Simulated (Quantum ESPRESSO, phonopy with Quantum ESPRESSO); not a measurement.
# Grüneisen parameters and expansion of NaH (Fm-3m), part 5 of 8

Wanted: mode Grüneisen parameters of NaH and a free-energy fit over volumes.

Quantum ESPRESSO 7.5; DFT LDA, scalar-relativistic, plane waves, GBRV ultrasoft pseudopotentials.

So far. Step 4 (Self-consistent run): On a basis chosen for the relaxed cell the pressure is -0.0070 GPa, small enough for phonons. Step 5 (Zone-centre response): The Born charges sum to zero within 3.6e-4 e; the rest is removed before use. Acoustic frequencies in this log differ from zero by the error of the sum rule, which ph.x does not impose.

## 6. Forces on a displaced cell

System of this step: NaH. The structure is orthorhombic, space group Imm2 (No. 44). Conventional cell: a = 6.637 Å, b = 9.386 Å, c = 6.637 Å, α = 90.00°, β = 90.00°, γ = 90.00°. Na has 6 H at 2.35 Å nearest. Na has 6 H at 2.35 to 2.36 Å nearest. Nearest to Na lie 6 H at 2.33 to 2.35 Å. Nearest to H lie 6 Na at 2.33 to 2.36 Å. Nearest to H lie 6 Na at 2.35 Å. Farther neighbours are not listed.

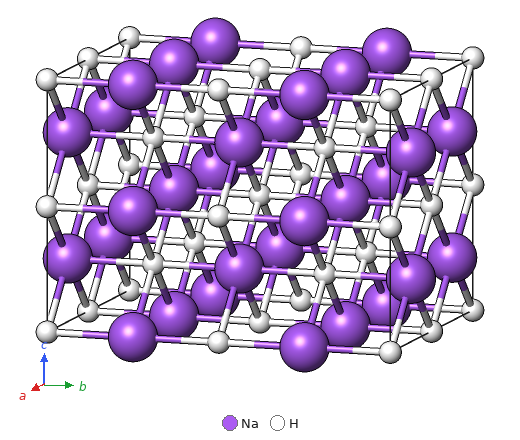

The cell of this step (sodium purple, hydrogen white). Some periodic images of atoms are drawn too.

disp-00002.in

```
&CONTROL
  calculation = 'scf'
  prefix      = 'x'
  outdir      = './tmp'
  pseudo_dir  = './pseudo'
  tprnfor     = .true.
  disk_io     = 'none'
/
&SYSTEM
  ibrav       = 0
  nat         = 16
  ntyp        = 2
  ecutwfc     = 45.0
  ecutrho     = 270.0
  occupations = 'fixed'
  nbnd        = 42
/
&ELECTRONS
  conv_thr         = 1.0d-11
  mixing_beta      = 0.7
  electron_maxstep = 100
/
ATOMIC_SPECIES
 Na     22.9898  Na.upf
 H       1.0080  H.upf
CELL_PARAMETERS angstrom
     0.000000000    4.693224392    4.693224392
     4.693224392    0.000000000    4.693224392
     4.693224392    4.693224392    0.000000000
ATOMIC_POSITIONS crystal
 Na     0.000000000   0.000000000   0.000000000
 Na     0.500000000   0.000000000   0.000000000
 Na     0.000000000   0.500000000   0.000000000
 Na     0.500000000   0.500000000   0.000000000
 Na     0.000000000   0.000000000   0.500000000
 Na     0.500000000   0.000000000   0.500000000
 Na     0.000000000   0.500000000   0.500000000
 Na     0.500000000   0.500000000   0.500000000
 H      0.253013309   0.250000000   0.250000000
 H      0.750000000   0.250000000   0.250000000
 H      0.250000000   0.750000000   0.250000000
 H      0.750000000   0.750000000   0.250000000
 H      0.250000000   0.250000000   0.750000000
 H      0.750000000   0.250000000   0.750000000
 H      0.250000000   0.750000000   0.750000000
 H      0.750000000   0.750000000   0.750000000
K_POINTS automatic
 3 3 3 0 0 0
```

The run is started by

```bash
$ OMP_NUM_THREADS=1 mpirun -n 4 pw.x -nk 4 -in disp-00002.in > disp-00002.out
```

The log of the run:

```text
[banner, memory and clock lines left out]
Program PWSCF v.7.5

     Message from routine setup:
     using ibrav=0 with symmetry is DISCOURAGED, use correct ibrav instead

     G-vector sticks info

     bravais-lattice index     =            0
     lattice parameter (alat)  =      12.5425  a.u.
     unit-cell volume          =    1395.2131 (a.u.)^3
     number of atoms/cell      =           16
     number of atomic types    =            2
     number of electrons       =        80.00
     number of Kohn-Sham states=           42
     kinetic-energy cutoff     =      45.0000  Ry
     charge density cutoff     =     270.0000  Ry
     scf convergence threshold =      1.0E-11
     mixing beta               =       0.7000
     number of iterations used =            8  plain     mixing
     Exchange-correlation=  SLA  PZ   NOGX NOGC
                           (   1   1   0   0   0   0   0)

     celldm(1)=  12.542531  celldm(2)=   0.000000  celldm(3)=   0.000000
     celldm(4)=   0.000000  celldm(5)=   0.000000  celldm(6)=   0.000000

     crystal axes: (cart. coord. in units of alat)
               a(1) = (   0.000000   0.707107   0.707107 )
               a(2) = (   0.707107   0.000000   0.707107 )
               a(3) = (   0.707107   0.707107   0.000000 )

     reciprocal axes: (cart. coord. in units 2 pi/alat)
               b(1) = ( -0.707107  0.707107  0.707107 )
               b(2) = (  0.707107 -0.707107  0.707107 )
               b(3) = (  0.707107  0.707107 -0.707107 )

     PseudoPot. # 1 for Na read from file:
     ./pseudo/Na.upf
     Pseudo is Ultrasoft, Zval =  9.0
     Using radial grid of  819 points,  5 beta functions with:
                l(1) =   0
                l(2) =   0
                l(3) =   1
                l(4) =   1
                l(5) =   2
     Q(r) pseudized with  8 coefficients,  rinner =    1.250   1.250   1.250
                                                       1.250   1.250

     PseudoPot. # 2 for H  read from file:
     ./pseudo/H.upf
     Pseudo is Ultrasoft, Zval =  1.0
     Using radial grid of  615 points,  2 beta functions with:
                l(1) =   0
                l(2) =   0
     Q(r) pseudized with  8 coefficients,  rinner =    0.700

     atomic species   valence    mass     pseudopotential
     Na                9.00    22.98980     Na( 1.00)
     H                 1.00     1.00800     H ( 1.00)

      4 Sym. Ops. (no inversion) found ( 2 have fractional translation)

   Cartesian axes

     site n.     atom                  positions (alat units)
         1        Na     tau(   1) = (   0.0000000   0.0000000   0.0000000  )
         2        Na     tau(   2) = (   0.0000000   0.3535534   0.3535534  )
         3        Na     tau(   3) = (   0.3535534   0.0000000   0.3535534  )
         4        Na     tau(   4) = (   0.3535534   0.3535534   0.7071068  )
         5        Na     tau(   5) = (   0.3535534   0.3535534   0.0000000  )
         6        Na     tau(   6) = (   0.3535534   0.7071068   0.3535534  )
         7        Na     tau(   7) = (   0.7071068   0.3535534   0.3535534  )
         8        Na     tau(   8) = (   0.7071068   0.7071068   0.7071068  )
         9        H      tau(   9) = (   0.3535534   0.3556841   0.3556841  )
        10        H      tau(  10) = (   0.3535534   0.7071068   0.7071068  )
        11        H      tau(  11) = (   0.7071068   0.3535534   0.7071068  )
        12        H      tau(  12) = (   0.7071068   0.7071068   1.0606602  )
        13        H      tau(  13) = (   0.7071068   0.7071068   0.3535534  )
        14        H      tau(  14) = (   0.7071068   1.0606602   0.7071068  )
        15        H      tau(  15) = (   1.0606602   0.7071068   0.7071068  )
        16        H      tau(  16) = (   1.0606602   1.0606602   1.0606602  )

     number of k points=     8
                       cart. coord. in units 2pi/alat
        k(    1) = (   0.0000000   0.0000000   0.0000000), wk =   0.0740741
        k(    2) = (   0.2357023   0.2357023  -0.2357023), wk =   0.2962963
        k(    3) = (   0.4714045   0.0000000  -0.0000000), wk =   0.1481481
        k(    4) = (  -0.0000000  -0.4714045   0.4714045), wk =   0.1481481
        k(    5) = (   0.2357023   0.2357023   0.2357023), wk =   0.2962963
        k(    6) = (   0.0000000   0.4714045  -0.0000000), wk =   0.2962963
        k(    7) = (  -0.4714045   0.0000000  -0.4714045), wk =   0.5925926
        k(    8) = (   0.0000000   0.4714045   0.4714045), wk =   0.1481481

     Dense  grid:   104459 G-vectors     FFT dimensions: (  72,  72,  72)

     Smooth grid:    56905 G-vectors     FFT dimensions: (  54,  54,  54)

     Initial potential from superposition of free atoms

     starting charge      79.9558, renormalised to      80.0000
     Starting wfcs are   48 randomized atomic wfcs

     per-process dynamical memory:    82.7 Mb

     Self-consistent Calculation

     iteration #  1     ecut=    45.00 Ry     beta= 0.70
     Davidson diagonalization with overlap
     ethr =  1.00E-02,  avg # of iterations =  2.9

     Threshold (ethr) on eigenvalues was too large:
     Diagonalizing with lowered threshold

     Davidson diagonalization with overlap
     ethr =  8.85E-04,  avg # of iterations =  1.0

     total energy              =    -770.38298618 Ry
     estimated scf accuracy    <       0.69092556 Ry

     iteration #  2     ecut=    45.00 Ry     beta= 0.70
     Davidson diagonalization with overlap
     ethr =  8.64E-04,  avg # of iterations =  2.0

     total energy              =    -770.49504116 Ry
     estimated scf accuracy    <       0.01264292 Ry

     iteration #  3     ecut=    45.00 Ry     beta= 0.70
     Davidson diagonalization with overlap
     ethr =  1.58E-05,  avg # of iterations =  5.4

     total energy              =    -770.49880702 Ry
     estimated scf accuracy    <       0.00068195 Ry

     iteration #  4     ecut=    45.00 Ry     beta= 0.70
     Davidson diagonalization with overlap
     ethr =  8.52E-07,  avg # of iterations =  6.8

     total energy              =    -770.49893457 Ry
     estimated scf accuracy    <       0.00005135 Ry

     iteration #  5     ecut=    45.00 Ry     beta= 0.70
     Davidson diagonalization with overlap
     ethr =  6.42E-08,  avg # of iterations =  2.5

     total energy              =    -770.49893851 Ry
     estimated scf accuracy    <       0.00000285 Ry

     iteration #  6     ecut=    45.00 Ry     beta= 0.70
     Davidson diagonalization with overlap
     ethr =  3.56E-09,  avg # of iterations =  2.2

     total energy              =    -770.49893881 Ry
     estimated scf accuracy    <       0.00000004 Ry

     iteration #  7     ecut=    45.00 Ry     beta= 0.70
     Davidson diagonalization with overlap
     ethr =  5.51E-11,  avg # of iterations =  4.0

     total energy              =    -770.49893883 Ry
     estimated scf accuracy    <          9.1E-09 Ry

     iteration #  8     ecut=    45.00 Ry     beta= 0.70
     Davidson diagonalization with overlap
     ethr =  1.14E-11,  avg # of iterations =  2.0

     total energy              =    -770.49893883 Ry
     estimated scf accuracy    <          4.5E-11 Ry

     iteration #  9     ecut=    45.00 Ry     beta= 0.70
     Davidson diagonalization with overlap
     ethr =  1.00E-13,  avg # of iterations =  5.5

     total energy              =    -770.49893883 Ry
     estimated scf accuracy    <          1.5E-11 Ry

     iteration # 10     ecut=    45.00 Ry     beta= 0.70
     Davidson diagonalization with overlap
     ethr =  1.00E-13,  avg # of iterations =  2.0

     End of self-consistent calculation

          k = 0.0000 0.0000 0.0000 (  7119 PWs)   bands (ev):

   -48.6269 -48.6196 -48.6153 -48.6133 -48.6133 -48.6097 -48.6050 -48.6033
   -21.2129 -21.2120 -21.2117 -21.2115 -21.1968 -21.1960 -21.1953 -21.1249
   -21.1248 -21.1247 -21.1239 -21.1238 -21.1238 -21.0963 -21.0961 -21.0956
   -21.0953 -21.0953 -21.0948 -21.0940 -21.0940 -21.0791 -21.0786 -21.0778
    -3.0729   0.0098   0.0099   0.0099   0.0100   0.7558   0.7558   0.7559
     4.5116   4.5117

          k = 0.2357 0.2357-0.2357 (  7150 PWs)   bands (ev):

   -48.6246 -48.6208 -48.6149 -48.6140 -48.6124 -48.6106 -48.6049 -48.6041
   -21.1975 -21.1973 -21.1969 -21.1853 -21.1849 -21.1844 -21.1789 -21.1338
   -21.1330 -21.1323 -21.1180 -21.1174 -21.1174 -21.1172 -21.1135 -21.1121
   -21.1074 -21.1032 -21.1024 -21.1017 -21.0909 -21.0905 -21.0831 -21.0825
    -2.5567  -1.1658   0.0973   0.1009   0.1045   0.4515   0.4556   0.4597
     5.2463   5.2514

          k = 0.4714 0.0000-0.0000 (  7111 PWs)   bands (ev):

   -48.6244 -48.6196 -48.6163 -48.6133 -48.6133 -48.6097 -48.6065 -48.6033
   -21.1895 -21.1872 -21.1871 -21.1868 -21.1786 -21.1760 -21.1704 -21.1425
   -21.1416 -21.1298 -21.1261 -21.1204 -21.1190 -21.1176 -21.1146 -21.1141
   -21.1116 -21.1092 -21.0978 -21.0954 -21.0954 -21.0944 -21.0903 -21.0864
    -2.3923  -0.6360  -0.3095  -0.3030  -0.3030  -0.2964   0.9146   0.9147
     5.9339   5.9486

          k =-0.0000-0.4714 0.4714 (  7110 PWs)   bands (ev):

   -48.6223 -48.6216 -48.6160 -48.6136 -48.6124 -48.6106 -48.6061 -48.6037
[...]
5.9280   5.9285

          k = 0.2357 0.2357 0.2357 (  7150 PWs)   bands (ev):

[...]
5.2488   5.2510

          k = 0.0000 0.4714-0.0000 (  7111 PWs)   bands (ev):

[...]
5.9380   5.9457

          k =-0.4714 0.0000-0.4714 (  7110 PWs)   bands (ev):

[...]
-21.1484 -21.1436 -21.1406 -21.1296 -21.1295 -21.1141 -21.1133 -21.1088
   -21.1075 -21.1072 -21.1031 -21.1008 -21.0988 -21.0980 -21.0975 -21.0847
    -1.7501  -1.3091  -1.3033  -0.1685  -0.1635   0.6670   0.6727   0.6733
     5.9282   5.9284

          k = 0.0000 0.4714 0.4714 (  7110 PWs)   bands (ev):

   -48.6237 -48.6194 -48.6160 -48.6145 -48.6124 -48.6106 -48.6062 -48.6035
   -21.1838 -21.1785 -21.1753 -21.1699 -21.1676 -21.1654 -21.1586 -21.1562
   -21.1452 -21.1447 -21.1440 -21.1312 -21.1291 -21.1136 -21.1113 -21.1111
   -21.1061 -21.1052 -21.1050 -21.1001 -21.0997 -21.0990 -21.0982 -21.0838
    -1.7501  -1.3062  -1.3062  -0.1660  -0.1660   0.6657   0.6727   0.6747
     5.9284   5.9285

     highest occupied, lowest unoccupied level (ev):     0.9147    4.5116

!    total energy              =    -770.49893883 Ry
     estimated scf accuracy    <          1.3E-12 Ry

     The total energy is the sum of the following terms:
     one-electron contribution =    -614.89439893 Ry
     hartree contribution      =     318.49619622 Ry
     xc contribution           =    -117.28253634 Ry
     ewald contribution        =    -356.81819979 Ry

     convergence has been achieved in  10 iterations

     Forces acting on atoms (cartesian axes, Ry/au):

     atom    1 type  1   force =     0.00000152   -0.00003307   -0.00003307
     atom    2 type  1   force =     0.00000104    0.00008158    0.00008158
     atom    3 type  1   force =    -0.00000000    0.00016727    0.00008170
     atom    4 type  1   force =    -0.00000000    0.00008140    0.00019042
     atom    5 type  1   force =     0.00000000    0.00008170    0.00016727
     atom    6 type  1   force =    -0.00000000    0.00019042    0.00008140
     atom    7 type  1   force =    -0.00000104    0.00008158    0.00008158
     atom    8 type  1   force =    -0.00000152   -0.00003307   -0.00003307
     atom    9 type  2   force =     0.00000000   -0.00107748   -0.00107748
     atom   10 type  2   force =    -0.00000000    0.00025964    0.00025964
     atom   11 type  2   force =     0.00014466   -0.00000729    0.00011496
     atom   12 type  2   force =    -0.00014466    0.00011496   -0.00000729
     atom   13 type  2   force =     0.00014466    0.00011496   -0.00000729
     atom   14 type  2   force =    -0.00014466   -0.00000729    0.00011496
     atom   15 type  2   force =     0.00000000   -0.00002970   -0.00002970
     atom   16 type  2   force =     0.00000000    0.00001440    0.00001440

     Total force =     0.001668     Total SCF correction =     0.000001
     Message from routine punch:
     Nothing written, as per user request (disk_io='none')
```

It took 23 s on 4 MPI ranks of Intel Xeon at 2.70GHz, shared host; 91 s of CPU time.

Numbers from this step:

- gap on the k-mesh: 3.597 eV

At this level the gap is 3.60 eV on the k-mesh of the self-consistent run, which can miss the band edges.

## 7. A displaced supercell

One atom (for the harmonic constants) or a pair of atoms (for the cubic ones) is moved by a few hundredths of an ångström; the forces on all atoms give a column of force constants. The threshold is tight because the forces are small.

disp-00001.in, as its differences from disp-00002.in of step 6:

```diff
@@ -30,3 +30,3 @@
 ATOMIC_POSITIONS crystal
- Na     0.000000000   0.000000000   0.000000000
+ Na     0.003013309   0.000000000   0.000000000
  Na     0.500000000   0.000000000   0.000000000
@@ -38,3 +38,3 @@
  Na     0.500000000   0.500000000   0.500000000
- H      0.253013309   0.250000000   0.250000000
+ H      0.250000000   0.250000000   0.250000000
  H      0.750000000   0.250000000   0.250000000
```

The run is started by

```bash
$ OMP_NUM_THREADS=1 mpirun -n 4 pw.x -nk 4 -in disp-00001.in > disp-00001.out
```

The log of the run:

```text
[banner, memory and clock lines left out]
Program PWSCF v.7.5

     Message from routine setup:
     using ibrav=0 with symmetry is DISCOURAGED, use correct ibrav instead

     G-vector sticks info

     bravais-lattice index     =            0
     lattice parameter (alat)  =      12.5425  a.u.
     unit-cell volume          =    1395.2131 (a.u.)^3
     number of atoms/cell      =           16
     number of atomic types    =            2
     number of electrons       =        80.00
[...]
atom    1 type  1   force =     0.00000000   -0.00139139   -0.00139139
     atom    2 type  1   force =     0.00000000    0.00053173    0.00053173
     atom    3 type  1   force =     0.00033735   -0.00005868    0.00019425
[...]
atom   15 type  2   force =     0.00000143    0.00008200    0.00008200
     atom   16 type  2   force =     0.00000137   -0.00003285   -0.00003285

     Total force =     0.002304     Total SCF correction =     0.000001
     Message from routine punch:
     Nothing written, as per user request (disk_io='none')
[key lines of the parts left out:]
!    total energy              =    -770.49892964 Ry
convergence has been achieved in  10 iterations
```

Wall time 24 s (4 MPI ranks); 95 s of CPU time.

## 8. Lattice dynamics at this volume, V/V0 1

This step: DFT LDA, scalar-relativistic, plane waves, GBRV ultrasoft pseudopotentials (phonopy with Quantum ESPRESSO 4.10.0 / 7.5).

It took 24 s on 8 threads; 3.1 min of CPU time.

This step gave:

* point group: m-3m
* highest frequency: 918.8 cm⁻¹
* Debye temperature from the second moment: 1001 K
* lowest frequency on the path: 0 cm⁻¹
* zero-point energy: 0.1668 eV/cell
* Γ frequencies: 0, 0, 0, 563.0, 563.0, 563.0 cm⁻¹ (negative: imaginary)

Phonopy, LO-TO term from ph.x's tensors. Phonon branches along the path, in cm⁻¹:

| point | branch 1 | branch 2 | branch 3 | branch 4 | branch 5 | branch 6 |
| --- | --- | --- | --- | --- | --- | --- |
| Γ | 0 | 0 | 0 | 563 | 563 | 919 |
| X | 146 | 146 | 216 | 720 | 720 | 868 |
| U | 142 | 187 | 202 | 695 | 776 | 815 |
| jump to K | 142 | 187 | 202 | 695 | 776 | 815 |
| Γ | 0 | 0 | 0 | 563 | 563 | 919 |
| L | 133 | 133 | 248 | 627 | 627 | 905 |
| W | 164 | 188 | 188 | 727 | 784 | 784 |
| X | 146 | 146 | 216 | 720 | 720 | 868 |

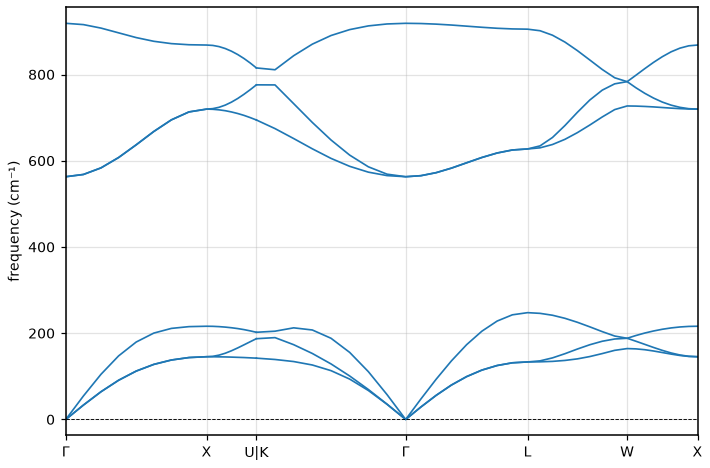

Phonon branches along the path.

Harmonic. Thermo, by row:

| T (K) | F_vib (meV/atom) | S (J/mol-atom/K) | C_V (J/mol-atom/K) |
| --- | --- | --- | --- |
| 0 | 83.42 | 0 | 0 |
| 50 | 83.29 | 1.093 | 3.135 |
| 100 | 81.74 | 5.024 | 8.194 |
| 150 | 78.11 | 8.885 | 10.86 |
| 200 | 72.61 | 12.31 | 13.03 |
| 250 | 65.41 | 15.44 | 15.03 |
| 300 | 56.65 | 18.33 | 16.75 |
| 350 | 46.44 | 21.02 | 18.16 |
| 400 | 34.89 | 23.53 | 19.29 |
| 450 | 22.09 | 25.85 | 20.2 |
| 500 | 8.12 | 28.02 | 20.92 |
| 550 | -6.93 | 30.04 | 21.5 |
| 600 | -22.99 | 31.93 | 21.97 |
| 650 | -40.01 | 33.71 | 22.35 |
| 700 | -57.91 | 35.38 | 22.67 |
| 750 | -76.65 | 36.95 | 22.93 |
| 800 | -96.19 | 38.44 | 23.16 |
| 850 | -116.5 | 39.85 | 23.34 |
| 900 | -137.5 | 41.19 | 23.5 |
| 950 | -159.2 | 42.46 | 23.64 |
| 1000 | -181.5 | 43.67 | 23.76 |

The modes has structure finer than the step of the table below, so its rows give means over 100 cm⁻¹, whole bins alone (the curve runs from -10 to 956 cm⁻¹). Peaks (cm⁻¹: height): H 640.1: 0.0140, 871.0: 0.0119; Na 141.9: 0.0414, 208.7: 0.0278.

Phonopy on the run's constants, 21x21x21 mesh, Gaussian sigma 6.9 cm⁻¹. Table of modes by wavenumber; means over each step; values in 1/cm⁻¹/cell:

| wavenumber (cm⁻¹) | H | Na |
| --- | --- | --- |
| 100 | 1.3e-4 | 0.0138 |
| 200 | 6.7e-5 | 0.0157 |
| 300 | 0 | 6.7e-5 |
| 400 | 0 | 0 |
| 500 | 1.9e-6 | 5.0e-8 |
| 600 | 0.00698 | 8.4e-5 |
| 700 | 0.0115 | 5.3e-5 |
| 800 | 0.00437 | 3.3e-6 |
| 900 | 0.00693 | 6.0e-5 |

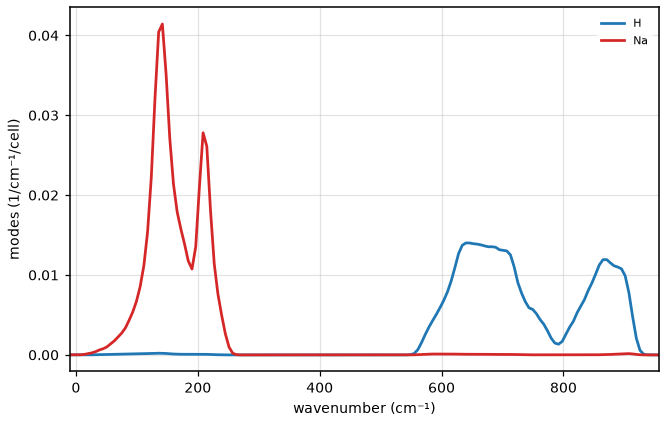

Modes, plotted against wavenumber.

No LO-TO term. The modes at Γ (shares of kinetic energy by element, %):

| mode | frequency (cm⁻¹) | symmetry | Na % | H % |
| --- | --- | --- | --- | --- |
| 1 | 0.0 | T1u | 96 | 4 |
| 2 | 0.0 | T1u | 96 | 4 |
| 3 | 0.0 | T1u | 96 | 4 |
| 4 | 563.0 | T1u | 4 | 96 |
| 5 | 563.0 | T1u | 4 | 96 |
| 6 | 563.0 | T1u | 4 | 96 |

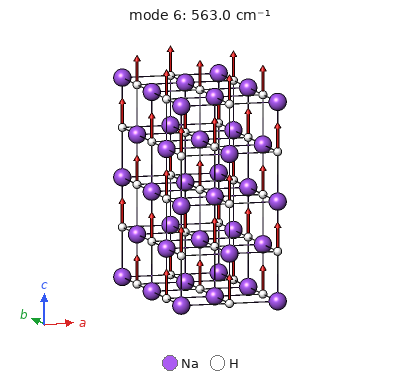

Displacement patterns of mode 6 at Γ; arrows are exaggerated. 1×2×2 conventional cells are drawn. Some periodic images of atoms are drawn too.

No mode is imaginary beyond numerical noise along the path.

The time given is that of the 2 pw.x runs on displaced cells behind this step.

(Part 5 of 8 ends here.)

[Logs are printed without paths, hosts, clocks, repeated set-up lines and the standing remarks that a program may print on its own settings, such as how far it seeks lower states.]

[Hosts, paths, dates, database ids (printed as entryN), source tags and the programs' standing remarks are cut or masked in the printed files.]

[A step with changed settings may run another functional than the one named; its input shows which.]

[Of the runs on displaced cells, only some may be shown.]
